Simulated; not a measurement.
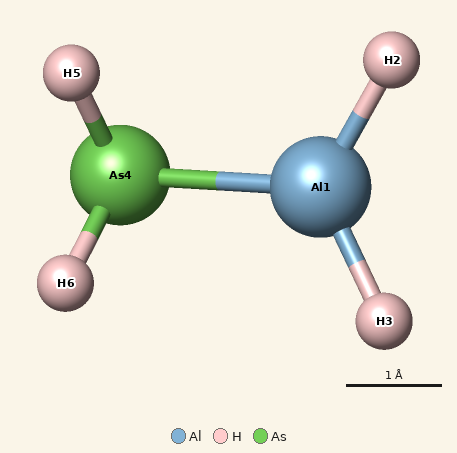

The structure (ball-and-stick view, seen at a tilt; atoms are numbered from 1 in the order of the input). Sticks mark near contacts. Bond lengths as drawn: Al–As 2.43 Å, Al–H 1.59 Å and As–H 1.52 Å.

# Run report: AlAsH₄, single-point calculation

- system: AlAsH₄
- method: RKS CAM-B3LYP-D4/def2-TZVPP

The geometry comes from this level: PBE0-D4/def2-TZVP.

Input:
```yaml
crystal:
  periodic: [false, false, false]
  atoms:
    - {symbol: Al, position_ang: [-0.605402, -1.400283, 0.034013]}
    - {symbol: H, position_ang: [-1.067600, -0.877481, -1.390893]}
    - {symbol: H, position_ang: [0.538281, -2.492809, 0.159186]}
    - {symbol: As, position_ang: [-1.768031, -0.644163, 2.026434]}
    - {symbol: H, position_ang: [-1.745753, 0.796381, 1.535427]}
    - {symbol: H, position_ang: [-0.454417, -0.504223, 2.782471]}
basis:
  gaussian: {orbitals: def2-TZVPP}
hamiltonian: {xc: {name: CAM-B3LYP}, dispersion: d4}
```

Run on 4 threads of Intel Xeon @ 2.50GHz, 180 GiB of memory available, shared host.

Launch command:
```bash
dft run in.yaml --threads 4 --pin off --events-out ev --progress --plain --max-ram 9574MiB
```

Output:
```
Functional definition: CAM-B3LYP
  name "CAM-B3LYP"
  cite "Yanai, Tew & Handy, Chem. Phys. Lett. 393, 51 (2004) doi:10.1016/j.cplett.2004.06.011"
  cite "Iikura, Tsuneda, Yanai & Hirao, J. Chem. Phys. 115, 3540 (2001) doi:10.1063/1.1383587"
  cite "Becke, Phys. Rev. A 38, 3098 (1988) doi:10.1103/PhysRevA.38.3098"
  cite "Lee, Yang & Parr, Phys. Rev. B 37, 785 (1988) doi:10.1103/PhysRevB.37.785"
  cite "Vosko, Wilk & Nusair, Can. J. Phys. 58, 1200 (1980) doi:10.1139/p80-159"
  parameter alpha = 0.19
  parameter beta = 0.46
  parameter omega = 0.33/bohr
  parameter ac = 0.81
  # Exact exchange under (alpha + beta erf(omega r))/r, Becke's under what is left of 1/r.
  exchange = (1 - alpha - beta)*b88_x + beta*b88_x_sr(omega) + alpha*exact_x + beta*exact_x_lr(omega)
  correlation = (1 - ac)*vwn5_c + ac*lyp_c
933 factors; their error is unknown
226 factors; integrals over basis functions are off by at most 1.4e-5 eV
mean field evaluation 1: about -67506.2175 eV, gradient 1.3e1 eV
mean field evaluation 2: about -67506.5613 eV, gradient 5.7e0 eV
mean field evaluation 4: about -67506.6034 eV, gradient 2.9e-1 eV
mean field evaluation 8: about -67506.7962 eV, gradient 3.2e-1 eV
mean field -67506.79626870 eV, -2480.8290051246 hartree, gradient 3.2e-5 eV, S^2 0.000000; 0 other end points of the search recorded, 0 dependent functions left out
reference -67506.79639694 eV, -2480.8290098376 hartree; 25, 25 occupied and 121, 121 virtual orbitals, 933 factors
Total energy: -67506.88040883 eV, -2480.8320972177 hartree
```

Key numbers:

| quantity | value |
| --- | --- |
| outcome | converged |
| total energy | −67506.8804 eV |
| mean-field energy | −67506.7964 eV |
| dispersion energy | −0.0840 eV |
| SCF solution under orbital rotations | stable |
| wall time | 2.4 s (CPU time 7.6 s) |
| peak memory | 0.56 GiB |
